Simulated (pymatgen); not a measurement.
# Ca₃V₂Si₃O₁₂: powder lines of still and of vibrating atoms

Ca₃V₂Si₃O₁₂, cubic, space group Ia3̄d (No. 230); a = 12.229 Å (computed by DFT). The lines were computed for Co Kα₁ radiation (1.7890 Å) by kinematic theory, once with the atoms at rest and then with B factors that average 0.62 Å², 1.25 Å² and 2.50 Å². Each pattern is scaled to its strongest line; the right panel compares each line with its height for atoms at rest, relative to the line at the lowest angle.

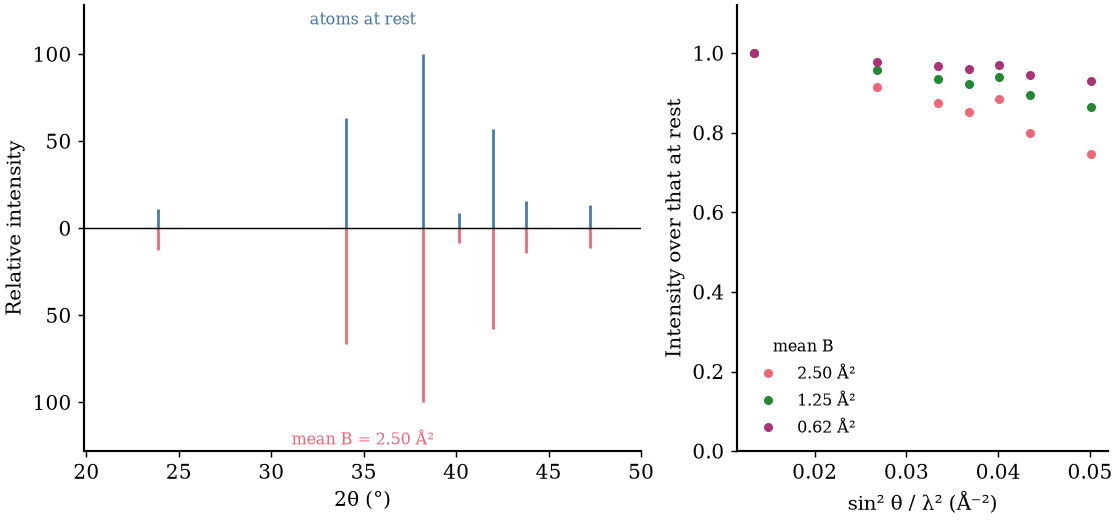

Thermal motion leaves every line where it is and weakens it by exp(−2B sin² θ/λ²), the more the higher the angle. (521) at 47.23°, the line at the highest angle that all runs share, keeps 75 % of its intensity when B averages 2.50 Å², measured against (220) at 23.88°. The formula with that mean B gives 83 %. The difference comes from the atoms' unlike B factors, which weigh differently in each line. Whether Ca₃V₂Si₃O₁₂ takes this structure at room conditions isn't tested here.

Run times and hardware (pymatgen, X-ray powder pattern, Ca3V2Si3O12): 4 runs, 1.3 s each, on 1 thread of Arm Neoverse V2, shared host.
